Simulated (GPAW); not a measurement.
Consider LiTiO2 (R3m).

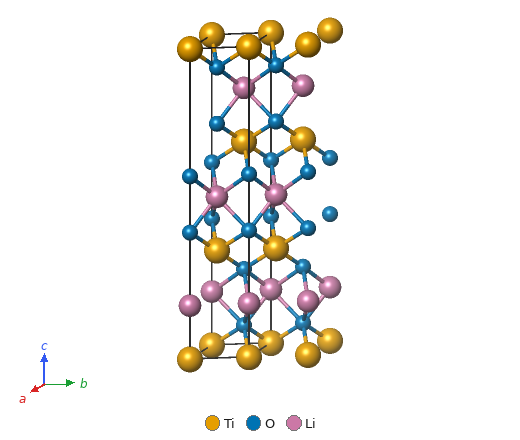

The structure (titanium orange, oxygen blue, lithium pink). Bonds to atoms that aren't drawn are left out. 1×2×1 conventional cells are drawn. Some periodic images of atoms are drawn too.

```cif
data_structure
_symmetry_space_group_name_H-M 'P 1'
_symmetry_Int_Tables_number 1
_cell_length_a 5.4908
_cell_length_b 5.4908
_cell_length_c 5.4908
_cell_angle_alpha 30.813
_cell_angle_beta 30.813
_cell_angle_gamma 30.813
_cell_volume 38.52
loop_
_atom_site_label
_atom_site_type_symbol
_atom_site_fract_x
_atom_site_fract_y
_atom_site_fract_z
_atom_site_occupancy
Ti1 Ti 0.00126 0.00126 0.00126 1
O2 O 0.41145 0.41145 0.41145 1
O3 O 0.59265 0.59265 0.59265 1
Li4 Li 0.82798 0.82798 0.82798 1
```

Absorber: atom 1, with 3 O at 2.06 Å and 3 O at 2.07 Å (octahedral, site symmetry 3m). Method: GPAW, LDA, excited-electron core hole (neutral cell), 16-atom cell with 5.8 Å between holes, 5×5×5 k points, dipole transitions, Gaussian full width 0.94 eV up to 4 eV, rising linearly to 3.5 eV at 25 eV.

Q: Predict the near-edge structure at the Ti K edge.

Main maxima up to 30 eV above the zero (height): 5.6 eV (0.46), 8.4 eV (1.19), 14.1 eV (1.67) and 18.1 eV (2.52). A K edge sees empty p states. The first eV above the zero hold little dipole weight, as the lowest empty bands are of d character; the main edge, of 4p character, rises through 0.6 near 7 eV above the zero. The total-energy difference is 4970.65 eV. One term is added: -22.68 eV, since the hole is spin-paired here and a spin-polarised one costs that much less in the free atom (computed apart). The photon energy is then 4947.97 eV. The tabulated edge of the element is 4966 eV. The functional leaves an error in such absolute values: in the free atom LDA prices this hole 13.2 eV below PBE (computed apart), and PBE is itself good to a few eV.

The Ti K spectrum (energy from the lowest empty level; intensity scaled to a mean of 1 over the first 20 eV; polarised curves are means over the symmetry-equivalent atoms):

| E (eV) | isotropic | ε ⊥ c | ε ∥ c |
| --- | --- | --- | --- |
| -2.0 | 0.00 | 0.00 | 0.00 |
| -0.5 | 0.00 | 0.00 | 0.00 |
| 1.0 | 0.01 | 0.01 | 0.01 |
| 2.5 | 0.05 | 0.04 | 0.07 |
| 4.0 | 0.04 | 0.05 | 0.02 |
| 5.5 | 0.45 | 0.53 | 0.30 |
| 7.0 | 0.42 | 0.40 | 0.47 |
| 8.5 | 1.17 | 1.49 | 0.54 |
| 10.0 | 0.75 | 0.45 | 1.37 |
| 11.5 | 0.89 | 0.91 | 0.83 |
| 13.0 | 1.47 | 1.48 | 1.46 |
| 14.5 | 1.65 | 1.54 | 1.86 |
| 16.0 | 1.60 | 1.66 | 1.48 |
| 17.5 | 2.39 | 2.82 | 1.52 |
| 19.0 | 2.21 | 2.25 | 2.13 |
| 20.5 | 1.47 | 1.21 | 2.01 |
| 22.0 | 1.14 | 0.98 | 1.46 |
| 23.5 | 1.03 | 0.87 | 1.34 |
| 25.0 | 0.99 | 0.78 | 1.42 |
| 26.5 | 0.93 | 0.76 | 1.28 |
| 28.0 | 0.96 | 0.89 | 1.10 |
| 29.5 | 1.11 | 1.18 | 0.98 |
| 31.0 | 1.17 | 1.36 | 0.80 |

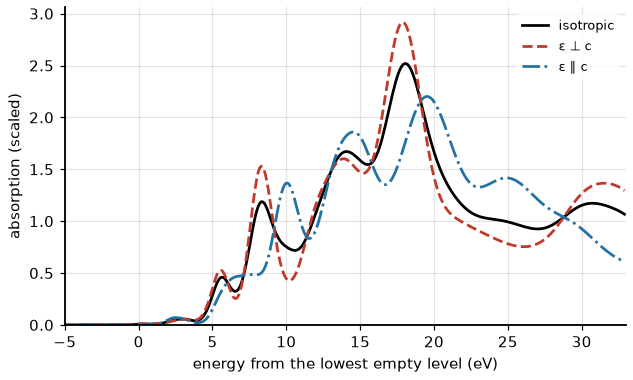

The Ti K edge.

The primitive cell holds an odd number of electrons, so a spin-paired run has to come out metallic; that is right for a metal, but some such compounds are magnetic or distorted insulators. Quadrupole 1s→3d transitions, which feed the pre-edge, are not in the dipole spectrum. The holes are only 5.8 Å apart, so the shape is probably not converged with cell size; no larger cell was run here. The mesh is coarse (0.26 Å⁻¹ between points), so small maxima may be mesh ripples. Lifetime broadening is put in by hand, and intensities beyond about 20 eV depend on it and on the partial waves. The structure is a computed Materials Project entry and may be a hypothetical form.

Wall times of the underlying runs (GPAW, LDA, LiTiO2, cutoff 500 eV), all on 2 MPI ranks of Arm Neoverse V2, shared host:

| run | atoms | k-mesh | spectrum's k-mesh | empty bands | core hole | wall time |
| --- | --- | --- | --- | --- | --- | --- |
| SCF | 4 | 10×10×10 | – | – | – | 2.2 min |
| core-level spectrum | 16 | 4×4×4 | 5×5×5 | 115 | XCH | 8.3 min |

[Banner, clock and machine lines of the logs are left out without a mark of their own.]

[Logs are printed without paths, hosts, clocks, repeated set-up lines and the standing remarks that a program may print on its own settings, such as how far it seeks lower states.]

[Hosts, paths, dates, database ids (printed as entryN), source tags and the programs' standing remarks are cut or masked in the printed files.]

[Lists of maxima count a maximum above −3 eV only where it reaches 4 % of the highest in the window and stands out from its surroundings by 2 % of it (1.5 % where it reaches 55 %); shoulders and weaker maxima are passed over, and of the rest the first, up to two pre-edge ones and the few strongest are named.]
